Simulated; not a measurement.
**C₃H₁₅GeNSi₂: single points with varied inputs**

Aim: run C₃H₁₅GeNSi₂ under a spread of inputs, and see what each costs and gives.

Method: the settings change from run to run; program: unnamed code, Gaussian basis.

**1. The relaxed structure**

An earlier PBE0-D4 in a triple-zeta def2 set relaxation fixed the geometry.

22 atoms, charge 0, spin multiplicity 1.

Atoms are counted from 1 here; the program's logs count them from 0.

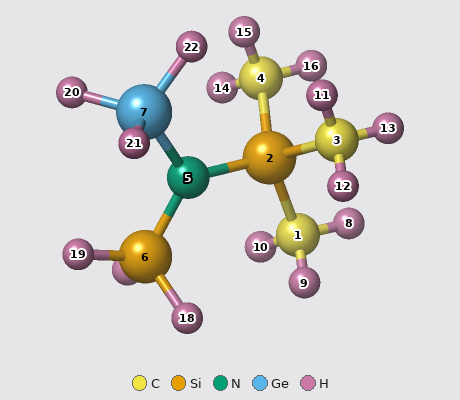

The geometry (carbon yellow, silicon amber, nitrogen teal, germanium blue, hydrogen pink); atoms are numbered from 1 in the order of the file.

**2. B2GP-PLYP/6-31G**

Set apart from the defaults: atoms shaken by 0.15 Å.

in.yaml

```yaml
crystal:
  periodic: [false, false, false]
  atoms:
    - {symbol: C, position_ang: [-0.675901, -1.821082, 0.007356]}
    - {symbol: Si, position_ang: [-0.742809, -0.248891, 0.137349]}
    - {symbol: C, position_ang: [-2.100338, 0.696318, -0.765097]}
    - {symbol: C, position_ang: [-0.847029, -0.144073, 2.084357]}
    - {symbol: N, position_ang: [0.659819, 0.163230, -0.268224]}
    - {symbol: Si, position_ang: [1.942188, -0.740780, -0.916868]}
    - {symbol: Ge, position_ang: [1.510614, 1.887852, -0.140384]}
    - {symbol: H, position_ang: [-1.619172, -2.329404, 0.248964]}
    - {symbol: H, position_ang: [-0.760661, -2.150583, -1.381043]}
    - {symbol: H, position_ang: [-0.124096, -2.734264, 0.104640]}
    - {symbol: H, position_ang: [-1.768840, 2.031950, -0.374120]}
    - {symbol: H, position_ang: [-1.889690, 0.343847, -1.510079]}
    - {symbol: H, position_ang: [-3.173639, 0.573209, -0.033627]}
    - {symbol: H, position_ang: [0.196634, -0.458211, 2.791071]}
    - {symbol: H, position_ang: [-0.772024, 0.779628, 2.187403]}
    - {symbol: H, position_ang: [-1.716655, -0.276757, 2.638702]}
    - {symbol: H, position_ang: [2.580513, -1.902235, -0.020570]}
    - {symbol: H, position_ang: [1.479011, -1.166048, -2.184917]}
    - {symbol: H, position_ang: [2.924708, 0.005642, -1.792304]}
    - {symbol: H, position_ang: [2.546762, 2.220589, 0.863821]}
    - {symbol: H, position_ang: [1.725801, 2.788842, -1.481522]}
    - {symbol: H, position_ang: [0.073268, 2.962764, 0.698126]}
basis:
  gaussian: {orbitals: 6-31G}
hamiltonian: {xc: {name: B2GP-PLYP}}
output: {forces: true}
```

Started as:

```
> dft run in.yaml --threads 4 --pin off --events-out ev --progress --plain --max-ram 46080MiB --backend cpu
```

Log:

```text
Functional definition: B2GP-PLYP
  name "B2GP-PLYP"
  cite "Karton, Tarnopolsky, Lamère, Schatz & Martin, J. Phys. Chem. A 112, 12868 (2008) doi:10.1021/jp801805p"
  cite "Becke, Phys. Rev. A 38, 3098 (1988) doi:10.1103/PhysRevA.38.3098"
  cite "Lee, Yang & Parr, Phys. Rev. B 37, 785 (1988) doi:10.1103/PhysRevB.37.785"
  parameter a = 0.65
  parameter c = 0.36
  exchange = (1 - a)*b88_x + a*exact_x
  correlation = (1 - c)*lyp_c + c*(mp2_os + mp2_ss)
1524 factors; integrals over basis functions are off by at most 5.0e-4 eV
mean field evaluation 1: about -77041.2040 eV, gradient 6.4e1 eV
mean field evaluation 2: about -77041.3566 eV, gradient 6.4e1 eV
mean field evaluation 4: about -77051.1019 eV, gradient 8.5e0 eV
mean field evaluation 8: about -77051.2839 eV, gradient 3.9e-1 eV
mean field evaluation 16: about -77051.2844 eV, gradient 2.0e-4 eV
mean field -77051.28444652 eV, -2831.5824761731 hartree, gradient 4.9e-6 eV, S^2 0.000000; 0 other end points of the search recorded, 0 dependent functions left out
23 core orbitals not correlated: weight in the atoms' cores, before any rotation towards them, 1.000 or more for the frozen orbitals, at most 0.000 for the correlated occupied ones
reference -77051.28460498 eV, -2831.5824819965 hartree; 27, 27 occupied and 71, 71 virtual orbitals, 1524 factors
second order -23.56039486 eV of doubles, -0.00000000 eV of singles
the calculation of the forces begins
Total energy: -77059.76634713 eV, -2831.8941802714 hartree
Atom 0 at    -0.675901    -1.821082     0.007356 Å, force    -3.136226   -14.354226    -7.256411 eV/Å
Atom 1 at    -0.742809    -0.248891     0.137349 Å, force    -8.507496     5.885717     7.606131 eV/Å
Atom 2 at    -2.100338     0.696318    -0.765097 Å, force    -5.030885    10.134223    21.084269 eV/Å
Atom 3 at    -0.847029    -0.144073     2.084357 Å, force     3.463563    -6.243725     0.349434 eV/Å
Atom 4 at     0.659819     0.163230    -0.268224 Å, force    11.808700     7.388994    -2.510906 eV/Å
Atom 5 at     1.942188    -0.740780    -0.916868 Å, force     2.177597    -3.029252    -0.740746 eV/Å
Atom 6 at     1.510614     1.887852    -0.140384 Å, force    -4.732958     3.030105     0.252110 eV/Å
Atom 7 at    -1.619172    -2.329404     0.248964 Å, force    -0.624688     0.545714     0.306346 eV/Å
Atom 8 at    -0.760661    -2.150583    -1.381043 Å, force    -0.026994     1.164998     3.172426 eV/Å
Atom 9 at    -0.124096    -2.734264     0.104640 Å, force     2.019883     0.474529     1.210600 eV/Å
Atom 10 at    -1.768840     2.031950    -0.374120 Å, force    -1.018848    -4.257527    -2.110123 eV/Å
Atom 11 at    -1.889690     0.343847    -1.510079 Å, force     2.277342    -5.833241   -16.822622 eV/Å
Atom 12 at    -3.173639     0.573209    -0.033627 Å, force     3.027980     0.041264    -3.300133 eV/Å
Atom 13 at     0.196634    -0.458211     2.791071 Å, force    -3.119560     0.041929    -2.430138 eV/Å
Atom 14 at    -0.772024     0.779628     2.187403 Å, force     1.066279     9.543330     1.064799 eV/Å
Atom 15 at    -1.716655    -0.276757     2.638702 Å, force    -1.859503    -1.643346     0.903061 eV/Å
Atom 16 at     2.580513    -1.902235    -0.020570 Å, force    -0.464560     1.253826    -0.803687 eV/Å
Atom 17 at     1.479011    -1.166048    -2.184917 Å, force    -1.020083    -1.786939    -1.384376 eV/Å
Atom 18 at     2.924708     0.005642    -1.792304 Å, force     0.719279     0.841841     1.244789 eV/Å
Atom 19 at     2.546762     2.220589     0.863821 Å, force     1.063813    -0.527802     0.567651 eV/Å
Atom 20 at     1.725801     2.788842    -1.481522 Å, force    -0.022390    -1.167515     0.788943 eV/Å
Atom 21 at     0.073268     2.962764     0.698126 Å, force     1.939756    -1.502898    -1.191420 eV/Å
Dipole moment:     0.259609    -0.169414    -0.103570 e Å
```

Run time: 8.5 s. Hardware: 4 threads of AMD EPYC 7R13, shared host.

Largest force 23.928 eV/Å, dipole 1.57 D.

**3. revPBE/6-31G**

This run has multiplicity 3, D4 dispersion.

in.yaml

```yaml
crystal:
  periodic: [false, false, false]
  atoms:
    - {symbol: C, position_ang: [-0.815383, -2.065330, -0.244665]}
    - {symbol: Si, position_ang: [-0.655094, -0.259826, 0.220420]}
    - {symbol: C, position_ang: [-2.018799, 0.718747, -0.606464]}
    - {symbol: C, position_ang: [-0.795824, -0.080962, 2.077573]}
    - {symbol: N, position_ang: [0.904570, 0.309802, -0.320491]}
    - {symbol: Si, position_ang: [2.041316, -0.694171, -1.138889]}
    - {symbol: Ge, position_ang: [1.403083, 2.067109, -0.022036]}
    - {symbol: H, position_ang: [-1.788291, -2.439613, 0.086840]}
    - {symbol: H, position_ang: [-0.755269, -2.218322, -1.325208]}
    - {symbol: H, position_ang: [-0.047303, -2.681619, 0.229492]}
    - {symbol: H, position_ang: [-1.959242, 1.782536, -0.361727]}
    - {symbol: H, position_ang: [-1.961894, 0.620539, -1.693687]}
    - {symbol: H, position_ang: [-3.001995, 0.362141, -0.286257]}
    - {symbol: H, position_ang: [-0.014122, -0.654301, 2.582712]}
    - {symbol: H, position_ang: [-0.703610, 0.962066, 2.391691]}
    - {symbol: H, position_ang: [-1.764321, -0.446450, 2.430866]}
    - {symbol: H, position_ang: [2.474582, -1.858966, -0.317911]}
    - {symbol: H, position_ang: [1.513983, -1.229136, -2.425091]}
    - {symbol: H, position_ang: [3.243754, 0.133343, -1.439711]}
    - {symbol: H, position_ang: [2.674920, 2.109770, 0.843523]}
    - {symbol: H, position_ang: [1.670763, 2.769784, -1.364857]}
    - {symbol: H, position_ang: [0.244978, 2.762861, 0.712575]}
basis:
  gaussian: {orbitals: 6-31G}
magnetization: {spin_polarized: true, initial_magnetization: 2}
hamiltonian: {xc: {name: revPBE}, dispersion: d4}
output: {forces: true}
```

Same command.

Log:

```text
Functional definition: revPBE
  name "revPBE"
  cite "Zhang & Yang, Phys. Rev. Lett. 80, 890 (1998) doi:10.1103/PhysRevLett.80.890"
  cite "Perdew, Burke & Ernzerhof, Phys. Rev. Lett. 77, 3865 (1996) doi:10.1103/PhysRevLett.77.3865"
  parameter kappa = 1.245
  parameter beta = 0.06672455060314922
  exchange = pbe_x(kappa = kappa, mu = beta*pi^2/3)
  correlation = pbe_c(beta = beta)
1524 factors; integrals over basis functions are off by at most 4.3e-4 eV
mean field evaluation 1: about -77069.8695 eV, gradient 7.0e1 eV
mean field evaluation 2: about -76996.4092 eV, gradient 1.2e2 eV
mean field evaluation 4: about -77091.8137 eV, gradient 1.4e1 eV
mean field evaluation 8: about -77093.0759 eV, gradient 2.9e-1 eV
mean field evaluation 16: about -77093.0433 eV, gradient 8.2e-4 eV
mean field evaluation 32: about -77090.6140 eV, gradient 3.6e-1 eV
mean field -77093.04328631 eV, -2833.1170852302 hartree, gradient 3.8e-5 eV, S^2 2.002411; 3 other end points of the search recorded, 0 dependent functions left out
the calculation of the forces begins
reference -77093.04335400 eV, -2833.1170877177 hartree; 51, 49 occupied and 70, 72 virtual orbitals, 1524 factors
Total energy: -77094.84795641 eV, -2833.1834056332 hartree
Atom 0 at    -0.815383    -2.065330    -0.244665 Å, force    -0.175182    -0.400912    -0.039823 eV/Å
Atom 1 at    -0.655094    -0.259826     0.220420 Å, force    -1.706928    -1.238694     0.408264 eV/Å
Atom 2 at    -2.018799     0.718747    -0.606464 Å, force    -0.412895     0.650433    -0.414171 eV/Å
Atom 3 at    -0.795824    -0.080962     2.077573 Å, force     0.146021     0.284453     0.813837 eV/Å
Atom 4 at     0.904570     0.309802    -0.320491 Å, force    -0.910565     0.348406     0.518872 eV/Å
Atom 5 at     2.041316    -0.694171    -1.138889 Å, force     2.751801    -2.051705    -1.868655 eV/Å
Atom 6 at     1.403083     2.067109    -0.022036 Å, force     0.633294     2.992183     0.605092 eV/Å
Atom 7 at    -1.788291    -2.439613     0.086840 Å, force    -0.469872    -0.244726     0.140995 eV/Å
Atom 8 at    -0.755269    -2.218322    -1.325208 Å, force     0.034955    -0.024562    -0.313032 eV/Å
Atom 9 at    -0.047303    -2.681619     0.229492 Å, force     0.238894    -0.157766     0.134130 eV/Å
Atom 10 at    -1.959242     1.782536    -0.361727 Å, force     0.075200     0.292709     0.073658 eV/Å
Atom 11 at    -1.961894     0.620539    -1.693687 Å, force     0.065769    -0.055519    -0.315530 eV/Å
Atom 12 at    -3.001995     0.362141    -0.286257 Å, force    -0.329229    -0.271710     0.205186 eV/Å
Atom 13 at    -0.014122    -0.654301     2.582712 Å, force     0.254790    -0.179164     0.099320 eV/Å
Atom 14 at    -0.703610     0.962066     2.391691 Å, force     0.060709     0.301966     0.042833 eV/Å
Atom 15 at    -1.764321    -0.446450     2.430866 Å, force    -0.424847    -0.208602    -0.004609 eV/Å
Atom 16 at     2.474582    -1.858966    -0.317911 Å, force     0.026429    -0.391271     0.317144 eV/Å
Atom 17 at     1.513983    -1.229136    -2.425091 Å, force    -0.287002    -0.185378    -0.370196 eV/Å
Atom 18 at     3.243754     0.133343    -1.439711 Å, force     0.235461     0.284578    -0.022256 eV/Å
Atom 19 at     2.674920     2.109770     0.843523 Å, force     0.217783     0.042604     0.077802 eV/Å
Atom 20 at     1.670763     2.769784    -1.364857 Å, force     0.102691     0.118277    -0.174990 eV/Å
Atom 21 at     0.244978     2.762861     0.712575 Å, force    -0.127277     0.094400     0.086132 eV/Å
Dipole moment:    -0.622300    -0.342154     0.181356 e Å
```

Run time: 6 s. Hardware: 4 threads of AMD EPYC 7R13, shared host.

Largest force 3.908 eV/Å, dipole 3.52 D, ⟨S²⟩ 2.002.

**4. r2SCAN0/ANO-RCC-VTZP**

This run has D3(BJ) with three-body dispersion.

in.yaml: that of step 3 with these lines changed.

```diff
@@ -26,5 +26,4 @@
 basis:
-  gaussian: {orbitals: 6-31G}
-magnetization: {spin_polarized: true, initial_magnetization: 2}
-hamiltonian: {xc: {name: revPBE}, dispersion: d4}
+  gaussian: {orbitals: ANO-RCC-VTZP}
+hamiltonian: {xc: {name: r2SCAN0}, dispersion: d3bjatm}
 output: {forces: true}
```

Started as:

```
> dft run in.yaml --threads 4 --pin off --events-out ev --progress --plain --max-ram 46080MiB --backend cuda --devices 0, --max-vram 37GiB
```

Log:

```text
Functional definition: r2SCAN0
  name "r2SCAN0"
  cite "Bursch, Neugebauer, Ehlert & Grimme, J. Chem. Phys. 156, 134105 (2022) doi:10.1063/5.0086040"
  cite "Furness, Kaplan, Ning, Perdew & Sun, J. Phys. Chem. Lett. 11, 8208 (2020) doi:10.1021/acs.jpclett.0c02405"
  cite "Furness, Kaplan, Ning, Perdew & Sun, J. Phys. Chem. Lett. 11, 9248 (2020) doi:10.1021/acs.jpclett.0c03077"
  parent r2scan
  parameter a = 0.25
  parameter k0 = 0.174
  parameter k1 = 0.065
  parameter a1 = 4.9479
  exchange = (1 - a)*r2scan_x(k0 = k0, k1 = k1, a1 = a1) + a*exact_x
  correlation = r2scan_c
3041 factors; their error is unknown
mean field evaluation 1: about -77729.9951 eV, gradient 9.0e1 eV
mean field evaluation 2: about -77718.6051 eV, gradient 1.1e2 eV
mean field evaluation 4: about -77746.5254 eV, gradient 4.9e0 eV
mean field evaluation 8: about -77746.5827 eV, gradient 3.7e-1 eV
mean field evaluation 16: about -77746.9335 eV, gradient 2.9e-3 eV
mean field -77746.93350597 eV, -2857.1471075802 hartree, gradient 2.7e-5 eV, S^2 0.000000; 0 other end points of the search recorded, 0 dependent functions left out
the calculation of the forces begins
reference -77746.93353116 eV, -2857.1471085058 hartree; 50, 50 occupied and 391, 391 virtual orbitals, 3041 factors
Total energy: -77747.17707320 eV, -2857.1560585107 hartree
Relativity: scalar
Atom 0 at    -0.815383    -2.065330    -0.244665 Å, force    -0.013923    -0.077295    -0.016425 eV/Å
Atom 1 at    -0.655094    -0.259826     0.220420 Å, force     0.013519     0.021693    -0.000980 eV/Å
Atom 2 at    -2.018799     0.718747    -0.606464 Å, force    -0.064216     0.037490    -0.025276 eV/Å
Atom 3 at    -0.795824    -0.080962     2.077573 Å, force    -0.018284     0.007122     0.076720 eV/Å
Atom 4 at     0.904570     0.309802    -0.320491 Å, force     0.032935     0.112425     0.018688 eV/Å
Atom 5 at     2.041316    -0.694171    -1.138889 Å, force     0.051141     0.004865    -0.022099 eV/Å
Atom 6 at     1.403083     2.067109    -0.022036 Å, force     0.012125     0.081608     0.018952 eV/Å
Atom 7 at    -1.788291    -2.439613     0.086840 Å, force     0.162787     0.060783    -0.056143 eV/Å
Atom 8 at    -0.755269    -2.218322    -1.325208 Å, force    -0.010871     0.021582     0.181237 eV/Å
Atom 9 at    -0.047303    -2.681619     0.229492 Å, force    -0.130103     0.099717    -0.080942 eV/Å
Atom 10 at    -1.959242     1.782536    -0.361727 Å, force    -0.011740    -0.178941    -0.044324 eV/Å
Atom 11 at    -1.961894     0.620539    -1.693687 Å, force    -0.013180     0.017434     0.179785 eV/Å
Atom 12 at    -3.001995     0.362141    -0.286257 Å, force     0.160445     0.062421    -0.057065 eV/Å
Atom 13 at    -0.014122    -0.654301     2.582712 Å, force    -0.131524     0.095364    -0.080485 eV/Å
Atom 14 at    -0.703610     0.962066     2.391691 Å, force    -0.014576    -0.177365    -0.049199 eV/Å
Atom 15 at    -1.764321    -0.446450     2.430866 Å, force     0.162486     0.061134    -0.053180 eV/Å
Atom 16 at     2.474582    -1.858966    -0.317911 Å, force    -0.043466     0.100820    -0.072251 eV/Å
Atom 17 at     1.513983    -1.229136    -2.425091 Å, force     0.042363     0.044837     0.116699 eV/Å
Atom 18 at     3.243754     0.133343    -1.439711 Å, force    -0.104261    -0.074986     0.025143 eV/Å
Atom 19 at     2.674920     2.109770     0.843523 Å, force    -0.260985    -0.017396    -0.179331 eV/Å
Atom 20 at     1.670763     2.769784    -1.364857 Å, force    -0.055753    -0.152750     0.272597 eV/Å
Atom 21 at     0.244978     2.762861     0.712575 Å, force     0.235080    -0.150562    -0.152120 eV/Å
Dipole moment:    -0.168228     0.066862     0.096771 e Å
```

It took 9.5 s on 1 × H100 (card shared with other runs) with 4 threads of AMD EPYC 7R13, shared host; peak host memory 1.8 GiB.

Largest force 0.318 eV/Å, dipole 0.99 D.

**5. HF/ANO-RCC-VTZP**

This run has charge +1, multiplicity 2, relativity set to none, the search for lower states set to full.

in.yaml: that of step 4 with these lines changed.

```diff
@@ -27,3 +27,6 @@
   gaussian: {orbitals: ANO-RCC-VTZP}
-hamiltonian: {xc: {name: r2SCAN0}, dispersion: d3bjatm}
+total_charge: 1
+magnetization: {spin_polarized: true, initial_magnetization: 1}
+hamiltonian: {xc: {name: HF}, pseudopotentials: {relativity: none}}
+scf: {lower_state_search: full}
 output: {forces: true}
```

Same command.

Log:

```text
Functional definition: HF
  name "HF"
  cite "Fock, Z. Phys. 61, 126 (1930) doi:10.1007/BF01340294"
  parent pbe
  exchange = exact_x
  correlation = 0
3584 factors; their error is unknown
mean field evaluation 1: about -76625.7464 eV, gradient 4.5e1 eV
mean field evaluation 2: about -76633.3100 eV, gradient 3.1e1 eV
mean field evaluation 4: about -76637.9504 eV, gradient 4.1e0 eV
mean field evaluation 8: about -76638.3032 eV, gradient 2.2e-1 eV
mean field evaluation 16: about -76639.9296 eV, gradient 4.4e-5 eV
mean field evaluation 32: about -76638.0944 eV, gradient 6.1e0 eV
mean field evaluation 64: about -76638.0896 eV, gradient 1.4e1 eV
mean field evaluation 96: about -76639.9290 eV, gradient 7.1e-1 eV
mean field -76639.92961975 eV, -2816.4654651157 hartree, gradient 2.1e-5 eV, S^2 0.764506; 4 other end points of the search recorded, 0 dependent functions left out
the calculation of the forces begins
reference -76639.92961975 eV, -2816.4654651157 hartree; 50, 49 occupied and 391, 392 virtual orbitals, 3584 factors
WARN: the results are in doubt because the basis set is contracted for relativity, which is off
Total energy: -76639.92961975 eV, -2816.4654651157 hartree
Atom 0 at    -0.815383    -2.065330    -0.244665 Å, force     0.362956    -0.202412    -0.225306 eV/Å
Atom 1 at    -0.655094    -0.259826     0.220420 Å, force    -3.764502    -1.717508     1.202396 eV/Å
Atom 2 at    -2.018799     0.718747    -0.606464 Å, force     0.333738     0.643882    -0.550565 eV/Å
Atom 3 at    -0.795824    -0.080962     2.077573 Å, force     0.748026     0.371883     0.360600 eV/Å
Atom 4 at     0.904570     0.309802    -0.320491 Å, force     0.085897     0.644243     0.153338 eV/Å
Atom 5 at     2.041316    -0.694171    -1.138889 Å, force     3.025808    -2.302241    -2.068313 eV/Å
Atom 6 at     1.403083     2.067109    -0.022036 Å, force     0.713464     3.232215     0.640978 eV/Å
Atom 7 at    -1.788291    -2.439613     0.086840 Å, force     0.308363     0.211834    -0.077400 eV/Å
Atom 8 at    -0.755269    -2.218322    -1.325208 Å, force    -0.082119    -0.054975     0.298272 eV/Å
Atom 9 at    -0.047303    -2.681619     0.229492 Å, force    -0.276808     0.072552    -0.129612 eV/Å
Atom 10 at    -1.959242     1.782536    -0.361727 Å, force    -0.107744    -0.293188    -0.123512 eV/Å
Atom 11 at    -1.961894     0.620539    -1.693687 Å, force    -0.158704     0.072303     0.260599 eV/Å
Atom 12 at    -3.001995     0.362141    -0.286257 Å, force     0.457780    -0.055196     0.001921 eV/Å
Atom 13 at    -0.014122    -0.654301     2.582712 Å, force    -0.275659     0.149579     0.002871 eV/Å
Atom 14 at    -0.703610     0.962066     2.391691 Å, force    -0.048306    -0.332553     0.009139 eV/Å
Atom 15 at    -1.764321    -0.446450     2.430866 Å, force     0.298507     0.048969    -0.348000 eV/Å
Atom 16 at     2.474582    -1.858966    -0.317911 Å, force    -0.446517     0.537033     0.175632 eV/Å
Atom 17 at     1.513983    -1.229136    -2.425091 Å, force    -0.314038     0.450432     0.466741 eV/Å
Atom 18 at     3.243754     0.133343    -1.439711 Å, force    -0.491059     0.018000     0.229348 eV/Å
Atom 19 at     2.674920     2.109770     0.843523 Å, force    -0.372721    -0.473840    -0.218868 eV/Å
Atom 20 at     1.670763     2.769784    -1.364857 Å, force    -0.199734    -0.587422     0.162126 eV/Å
Atom 21 at     0.244978     2.762861     0.712575 Å, force     0.203370    -0.433589    -0.222388 eV/Å
Dipole moment:     0.110861    -0.108668    -0.083069 e Å
In doubt: the basis set is contracted for relativity, which is off
```

Wall time 24 s (1 × H100 (card shared with other runs) with 4 threads of AMD EPYC 7R13, shared host); peak host memory 1.7 GiB.

Largest force 4.328 eV/Å, ⟨S²⟩ 0.765. The log holds a warning on this run.

**6. B2PLYP/def2-TZVP**

Options: charge +1, multiplicity 2, density fitting with def2-universal-jkfit, a point charge of 2.00 e beside it.

in.yaml: that of step 5 with these lines changed.

```diff
@@ -26,7 +26,5 @@
 basis:
-  gaussian: {orbitals: ANO-RCC-VTZP}
+  gaussian: {orbitals: def2-TZVP, fitting: {mean_field: def2-universal-jkfit}, point_charges: [{charge: 2.00, position_ang: [7.905, 0.770, 0.997]}]}
 total_charge: 1
 magnetization: {spin_polarized: true, initial_magnetization: 1}
-hamiltonian: {xc: {name: HF}, pseudopotentials: {relativity: none}}
-scf: {lower_state_search: full}
-output: {forces: true}
+hamiltonian: {xc: {name: B2PLYP}}
```

The command is unchanged.

Log:

```text
Functional definition: B2PLYP
  name "B2PLYP"
  cite "Grimme, J. Chem. Phys. 124, 034108 (2006) doi:10.1063/1.2148954"
  cite "Becke, Phys. Rev. A 38, 3098 (1988) doi:10.1103/PhysRevA.38.3098"
  cite "Lee, Yang & Parr, Phys. Rev. B 37, 785 (1988) doi:10.1103/PhysRevB.37.785"
  parameter a = 0.53
  parameter c = 0.27
  exchange = (1 - a)*b88_x + a*exact_x
  correlation = (1 - c)*lyp_c + c*(mp2_os + mp2_ss)
1094 factors; integrals over basis functions are off by at most 5.8e-1 eV
mean field evaluation 1: about -77058.0843 eV, gradient 6.7e1 eV
mean field evaluation 2: about -77058.0842 eV, gradient 6.7e1 eV
mean field evaluation 4: about -77077.9551 eV, gradient 1.6e1 eV
mean field evaluation 8: about -77079.4944 eV, gradient 8.0e-1 eV
mean field evaluation 16: about -77079.5173 eV, gradient 1.5e-2 eV
mean field evaluation 32: about -77077.6242 eV, gradient 1.3e1 eV
mean field -77079.51735234 eV, -2832.6200163252 hartree, gradient 6.2e-6 eV, S^2 0.764295; 4 other end points of the search recorded, 0 dependent functions left out
23 core orbitals not correlated: weight in the atoms' cores, before any rotation towards them, 1.000 or more for the frozen orbitals, at most 0.000 for the correlated occupied ones
reference -77079.51759189 eV, -2832.6200251283 hartree; 27, 26 occupied and 286, 287 virtual orbitals, 1094 factors
second order -39.59375161 eV of doubles, -0.00000000 eV of singles
Total energy: -77090.20790482 eV, -2833.0128868825 hartree
```

It took 5.5 s on 1 × H100 (card shared with other runs) with 4 threads of AMD EPYC 7R13, shared host; peak host memory 1.4 GiB.

⟨S²⟩ 0.764.

[end of part 1 of 2]
